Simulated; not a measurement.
# F− with C₃H₆: superposition error and deformation, part 2 of 2

Gaussian basis. Earlier steps stand in the parts before.

## 11. B3LYP-D4/def2-TZVPPD

free-b/in.yaml

```yaml
crystal:
  periodic: [false, false, false]
  atoms:
    - {symbol: C, position_ang: [-0.450181, 0.430317, -0.355539]}
    - {symbol: C, position_ang: [0.457630, 0.349421, 0.832169]}
    - {symbol: C, position_ang: [-0.363954, -0.837507, 0.435978]}
    - {symbol: H, position_ang: [-1.351071, 1.024976, -0.268873]}
    - {symbol: H, position_ang: [0.001005, 0.446541, -1.339791]}
    - {symbol: H, position_ang: [0.173636, 0.888518, 1.727279]}
    - {symbol: H, position_ang: [1.525164, 0.311465, 0.654892]}
    - {symbol: H, position_ang: [0.144960, -1.682492, -0.010681]}
    - {symbol: H, position_ang: [-1.206128, -1.104798, 1.061915]}
basis:
  gaussian: {orbitals: "def2-TZVPPD.json"}
hamiltonian: {xc: {name: B3LYP}, dispersion: d4}
```

Launch:

```bash
> dft run in.yaml --threads 4 --pin off --events-out ev --progress --plain --max-ram 9574MiB
```

Log:

```text
Functional definition: B3LYP
  name "B3LYP"
  cite "Stephens, Devlin, Chabalowski & Frisch, J. Phys. Chem. 98, 11623 (1994) doi:10.1021/j100096a001"
  cite "Becke, Phys. Rev. A 38, 3098 (1988) doi:10.1103/PhysRevA.38.3098"
  cite "Lee, Yang & Parr, Phys. Rev. B 37, 785 (1988) doi:10.1103/PhysRevB.37.785"
  cite "Vosko, Wilk & Nusair, Can. J. Phys. 58, 1200 (1980) doi:10.1139/p80-159"
  parameter a0 = 0.2
  parameter ax = 0.72
  parameter ac = 0.81
  exchange = (1 - a0 - ax)*slater_x + ax*b88_x + a0*exact_x
  correlation = (1 - ac)*vwn_rpa_c + ac*lyp_c
876 factors; their error is unknown
mean field evaluation 1: about -3200.2630 eV, gradient 6.2e1 eV
mean field evaluation 2: about -3190.4418 eV, gradient 8.7e1 eV
mean field evaluation 4: about -3209.4964 eV, gradient 8.7e-1 eV
mean field evaluation 8: about -3209.4707 eV, gradient 5.4e-3 eV
mean field -3209.47069886 eV, -117.9458727257 hartree, gradient 2.6e-5 eV, S^2 0.000000; 0 other end points of the search recorded, 0 dependent functions left out
reference -3209.47094466 eV, -117.9458817588 hartree; 12, 12 occupied and 201, 201 virtual orbitals, 876 factors
Total energy: -3209.64923525 eV, -117.9524338169 hartree
```

Wall time 1.4 s (4 threads of Arm Neoverse V2, shared host).

## 12. wB97X-V/def2-TZVPPD

free-b/in.yaml, as its differences from that of step 11:

```diff
@@ -14,2 +14,2 @@
   gaussian: {orbitals: "def2-TZVPPD.json"}
-hamiltonian: {xc: {name: B3LYP}, dispersion: d4}
+hamiltonian: {xc: {name: wB97X-V}}
```

Launch:

```bash
> dft run in.yaml --threads 4 --pin off --events-out ev --progress --plain --max-ram 9574MiB
```

Log, shortened:

```text
[... 5 set-up lines as earlier in the session ...]
[...]
      + integral(e_c_pw_opposite_spin*poly(b97_u_opposite, cos0, cos1)) + vv10(b, c)
876 factors; their error is unknown
297 factors; integrals over basis functions are off by at most 1.4e-5 eV
[...]
mean field -3208.39030298 eV, -117.9061689094 hartree, gradient 3.2e-5 eV, S^2 0.000000; 0 other end points of the search recorded, 0 dependent functions left out
reference -3208.39030128 eV, -117.9061688469 hartree; 12, 12 occupied and 201, 201 virtual orbitals, 876 factors
Total energy: -3208.39030128 eV, -117.9061688469 hartree
```

Wall time 3.7 s (4 threads of Arm Neoverse V2, shared host).

## 13. wB97M-V/def2-TZVPPD

free-b/in.yaml, as its differences from that of step 12:

```diff
@@ -14,2 +14,2 @@
   gaussian: {orbitals: "def2-TZVPPD.json"}
-hamiltonian: {xc: {name: wB97X-V}}
+hamiltonian: {xc: {name: wB97M-V}}
```

Launch:

```bash
> dft run in.yaml --threads 4 --pin off --events-out ev --progress --plain --max-ram 9574MiB
```

Log, shortened:

```text
[... 5 set-up lines as earlier in the session ...]
  # Of w^i u^j: cxij and so on, Table III.
[...]
  gx(w, u) = 1 - cx + cx01*u + cx10*w
  gss(w, u) = css00 + css04*u^4 + css10*w + css20*w^2 + css43*w^4*u^3
  gos(w, u) = cos00 + cos10*w + (cos20 + cos21*u)*w^2 + (cos60 + cos61*u)*w^6
[...]
      + integral(e_c_pw_mod_opposite_spin*gos(b97_w_opposite, b97_u_opposite)) + vv10(b, c)
876 factors; their error is unknown
297 factors; integrals over basis functions are off by at most 1.4e-5 eV
[...]
mean field -3207.36722294 eV, -117.8685714114 hartree, gradient 4.7e-5 eV, S^2 0.000000; 0 other end points of the search recorded, 0 dependent functions left out
reference -3207.36726875 eV, -117.8685730948 hartree; 12, 12 occupied and 201, 201 virtual orbitals, 876 factors
Total energy: -3207.36726875 eV, -117.8685730948 hartree
```

It took 4.1 s on 4 threads of Arm Neoverse V2, shared host.

## 14. B2PLYP/def2-TZVPPD

free-b/in.yaml, as its differences from that of step 13:

```diff
@@ -14,2 +14,2 @@
   gaussian: {orbitals: "def2-TZVPPD.json"}
-hamiltonian: {xc: {name: wB97M-V}}
+hamiltonian: {xc: {name: B2PLYP}}
```

Launch:

```bash
> dft run in.yaml --threads 4 --pin off --events-out ev --progress --plain --max-ram 9574MiB
```

Log, shortened:

```text
[... 5 set-up lines as earlier in the session ...]
[...]
1207 factors; integrals over basis functions are off by at most 9.3e-4 eV
[...]
mean field -3201.54164645 eV, -117.6544854243 hartree, gradient 4.5e-6 eV, S^2 0.000000; 0 other end points of the search recorded, 0 dependent functions left out
3 core orbitals not correlated: weight in the atoms' cores, before any rotation towards them, 1.000 or more for the frozen orbitals, at most 0.000 for the correlated occupied ones
reference -3201.54178984 eV, -117.6544906938 hartree; 9, 9 occupied and 201, 201 virtual orbitals, 1207 factors
second order -16.94919580 eV of doubles, -0.00000000 eV of singles
Total energy: -3206.11807271 eV, -117.8226659872 hartree
```

It took 2.4 s on 4 threads of Arm Neoverse V2, shared host.

## 15. BLYP-D4/def2-TZVPPD

free-b/in.yaml, as its differences from that of step 14:

```diff
@@ -14,2 +14,2 @@
   gaussian: {orbitals: "def2-TZVPPD.json"}
-hamiltonian: {xc: {name: B2PLYP}}
+hamiltonian: {xc: {name: BLYP}, dispersion: d4}
```

Launch:

```bash
> dft run in.yaml --threads 4 --pin off --events-out ev --progress --plain --max-ram 9574MiB
```

Log:

```text
Functional definition: BLYP
  name "BLYP"
[... 2 set-up lines as earlier in the session ...]
  parameter beta = 0.0042
  parameter a = 0.04918
  parameter b = 0.132
  parameter c = 0.2533
  parameter d = 0.349
  exchange = b88_x(beta = beta)
  correlation = lyp_c(a = a, b = b, c = c, d = d)
876 factors; their error is unknown
mean field evaluation 1: about -3194.0006 eV, gradient 7.4e1 eV
mean field evaluation 2: about -3156.8933 eV, gradient 1.4e2 eV
mean field evaluation 4: about -3207.3825 eV, gradient 2.2e0 eV
mean field evaluation 8: about -3207.3958 eV, gradient 1.5e-2 eV
mean field evaluation 16: about -3207.3513 eV, gradient 8.4e-5 eV
mean field -3207.35126956 eV, -117.8679851355 hartree, gradient 8.6e-5 eV, S^2 0.000000; 0 other end points of the search recorded, 0 dependent functions left out
reference -3207.35161255 eV, -117.8679977404 hartree; 12, 12 occupied and 201, 201 virtual orbitals, 876 factors
Total energy: -3207.61128994 eV, -117.8775407083 hartree
```

Run time: 1.1 s. Hardware: 4 threads of Arm Neoverse V2, shared host.

## 16. revPBE-D4/def2-TZVPPD

free-b/in.yaml, as its differences from that of step 15:

```diff
@@ -14,2 +14,2 @@
   gaussian: {orbitals: "def2-TZVPPD.json"}
-hamiltonian: {xc: {name: BLYP}, dispersion: d4}
+hamiltonian: {xc: {name: revPBE}, dispersion: d4}
```

Launch:

```bash
> dft run in.yaml --threads 4 --pin off --events-out ev --progress --plain --max-ram 9574MiB
```

Log, shortened:

```text
Functional definition: revPBE
  name "revPBE"
  cite "Zhang & Yang, Phys. Rev. Lett. 80, 890 (1998) doi:10.1103/PhysRevLett.80.890"
[... 1 set-up line as earlier in the session ...]
  parameter kappa = 1.245
[... 3 set-up lines as earlier in the session ...]
876 factors; their error is unknown
mean field evaluation 1: about -3196.7952 eV, gradient 6.9e1 eV
mean field evaluation 2: about -3169.1251 eV, gradient 1.2e2 eV
mean field evaluation 4: about -3208.3851 eV, gradient 1.9e0 eV
mean field evaluation 8: about -3208.3955 eV, gradient 1.8e-2 eV
mean field evaluation 16: about -3208.3540 eV, gradient 1.2e-4 eV
mean field -3208.35397529 eV, -117.9048338914 hartree, gradient 3.6e-5 eV, S^2 0.000000; 0 other end points of the search recorded, 0 dependent functions left out
reference -3208.35402570 eV, -117.9048357438 hartree; 12, 12 occupied and 201, 201 virtual orbitals, 876 factors
Total energy: -3208.79086386 eV, -117.9208892503 hartree
```

Run time: 1.1 s. Hardware: 4 threads of Arm Neoverse V2, shared host.

## 17. B97M-V/def2-TZVPPD

free-b/in.yaml, as its differences from that of step 16:

```diff
@@ -14,2 +14,2 @@
   gaussian: {orbitals: "def2-TZVPPD.json"}
-hamiltonian: {xc: {name: revPBE}, dispersion: d4}
+hamiltonian: {xc: {name: B97M-V}}
```

Launch:

```bash
> dft run in.yaml --threads 4 --pin off --events-out ev --progress --plain --max-ram 9574MiB
```

Log, shortened:

```text
[... 5 set-up lines as earlier in the session ...]
  # Of w^i u^j: cxij and so on, Table III.
[...]
  gx(w, u) = cx00 + cx01*u + cx02*u^2 + (cx10 + cx11*u)*w
  gss(w, u) = css00 + css02*u^2 + css10*w + (css32*w^3 + css42*w^4)*u^2
  gos(w, u) = cos00 + cos01*u + cos03*u^3 + cos10*w + cos32*w^3*u^2
[...]
      + integral(e_c_pw_mod_opposite_spin*gos(b97_w_opposite, b97_u_opposite)) + vv10(b, c)
876 factors; their error is unknown
[...]
mean field -3209.39777457 eV, -117.9431928073 hartree, gradient 2.0e-5 eV, S^2 0.000000; 0 other end points of the search recorded, 0 dependent functions left out
reference -3209.39782602 eV, -117.9431946983 hartree; 12, 12 occupied and 201, 201 virtual orbitals, 876 factors
Total energy: -3209.39782602 eV, -117.9431946983 hartree
```

Wall time 3.9 s (4 threads of Arm Neoverse V2, shared host).

## 18. HSE06-D4/def2-TZVPPD

free-b/in.yaml, as its differences from that of step 17:

```diff
@@ -14,2 +14,2 @@
   gaussian: {orbitals: "def2-TZVPPD.json"}
-hamiltonian: {xc: {name: B97M-V}}
+hamiltonian: {xc: hse06, dispersion: d4}
```

Launch:

```bash
> dft run in.yaml --threads 4 --pin off --events-out ev --progress --plain --max-ram 9574MiB
```

Log, shortened:

```text
Functional definition: HSE06
  name "HSE06"
  cite "Heyd, Scuseria & Ernzerhof, J. Chem. Phys. 118, 8207 (2003) doi:10.1063/1.1564060"
  cite "Krukau, Vydrov, Izmaylov & Scuseria, J. Chem. Phys. 125, 224106 (2006) doi:10.1063/1.2404663"
  cite "Heyd & Scuseria, J. Chem. Phys. 120, 7274 (2004) doi:10.1063/1.1668634"
  cite "Ernzerhof & Perdew, J. Chem. Phys. 109, 3313 (1998) doi:10.1063/1.476928"
[... 2 set-up lines as earlier in the session ...]
[...]
  # The whole range is PBE's own exchange, as in plane waves. The composition of these papers is wPBEh.
[...]
876 factors; their error is unknown
105 factors; integrals over basis functions are off by at most 6.6e-7 eV
[...]
mean field -3205.08837736 eV, -117.7848253811 hartree, gradient 8.0e-5 eV, S^2 0.000000; 0 other end points of the search recorded, 0 dependent functions left out
reference -3205.08841231 eV, -117.7848266653 hartree; 12, 12 occupied and 201, 201 virtual orbitals, 876 factors
Total energy: -3205.17119607 eV, -117.7878689124 hartree
```

It took 1.4 s on 4 threads of Arm Neoverse V2, shared host.

## 19. CCSD(T)/def2-TZVPPD

free-b/in.yaml, as its differences from that of step 18:

```diff
@@ -14,2 +14,2 @@
   gaussian: {orbitals: "def2-TZVPPD.json"}
-hamiltonian: {xc: hse06, dispersion: d4}
+correlation: {method: ccsd_t}
```

Launch:

```bash
> dft run in.yaml --threads 4 --pin off --events-out ev --progress --plain --max-ram 9574MiB
```

Log, shortened:

```text
[... 4 set-up lines as earlier in the session ...]
[...]
1207 factors; integrals over basis functions are off by at most 9.3e-4 eV
[...]
mean field -3186.57586045 eV, -117.1045029328 hartree, gradient 1.1e-6 eV, S^2 0.000000; 0 other end points of the search recorded, 0 dependent functions left out
3 core orbitals not correlated: weight in the atoms' cores, before any rotation towards them, 1.000 or more for the frozen orbitals, at most 0.000 for the correlated occupied ones
reference -3186.57586045 eV, -117.1045029328 hartree; 9, 9 occupied and 201, 201 virtual orbitals, 1207 factors
second order -14.06930362 eV of doubles, -0.00000000 eV of singles
cycle   1  -14.52084134 eV  change   -4.5e-1 eV  update   6.8e-2
[...]
cycle   8  -14.90244356 eV  change   -7.5e-6 eV  update   9.0e-6
perturbative correction -0.59952671 eV, -0.0220322001 hartree
Total energy: -3202.07783071 eV, -117.6741898323 hartree
```

Wall time 25 s (4 threads of Arm Neoverse V2, shared host); peak memory 3.1 GiB.

## 20. The split

```csv
method,interaction with counterpoise (kcal/mol),without,superposition error,deformation,binding energy
PBE-D4,-11.99,-12.16,0.16,0.57,-11.42
revPBE-D4,-11.20,-11.39,0.20,0.53,-10.66
BLYP-D4,-10.89,-11.05,0.17,0.65,-10.23
r2SCAN-D4,-12.02,-12.10,0.08,0.85,-11.17
B97M-V,-11.35,-11.42,0.07,1.13,-10.22
PBE0-D4,-11.85,-11.91,0.06,0.88,-10.96
B3LYP-D4,-11.20,-11.27,0.07,0.93,-10.27
HSE06-D4,-11.86,-11.91,0.05,0.88,-10.98
wB97X-V,-10.59,-10.64,0.05,0.81,-9.78
wB97M-V,-10.89,-10.93,0.05,0.92,-9.97
B2PLYP,-10.04,-10.31,0.27,0.97,-9.08
Hartree-Fock,-7.66,-7.71,0.04,1.36,-6.30
MP2,-10.03,-10.84,0.80,0.91,-9.12
CCSD,-9.79,-10.53,0.74,0.91,-8.88
CCSD(T),-10.29,-11.10,0.82,0.81,-9.48
```

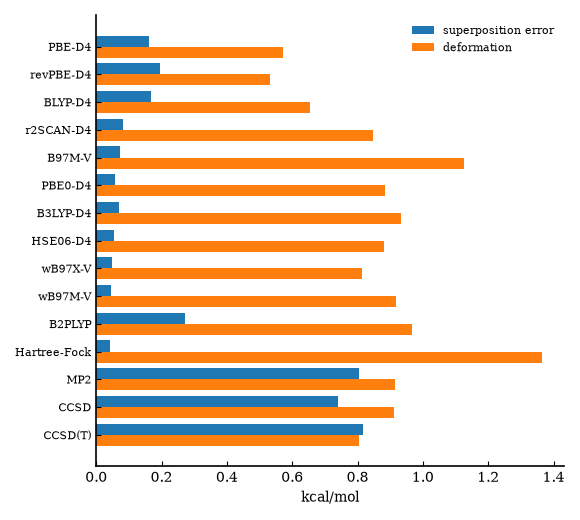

Superposition error and deformation energy by method.

## 21. Results

This closing draws on all 2 parts.

| quantity | value |
| --- | --- |
| interaction, CCSD(T) | -10.29 kcal/mol |
| superposition error | 0.82 kcal/mol |
| deformation | 0.81 kcal/mol |
| binding energy | -9.48 kcal/mol |

In words: In this basis the superposition error is 0.82 kcal/mol for CCSD(T) and 0.10 kcal/mol on average for the plain functionals: correlated methods borrow far more, since they need many more functions to converge. Deformation takes back 8 % of the interaction.
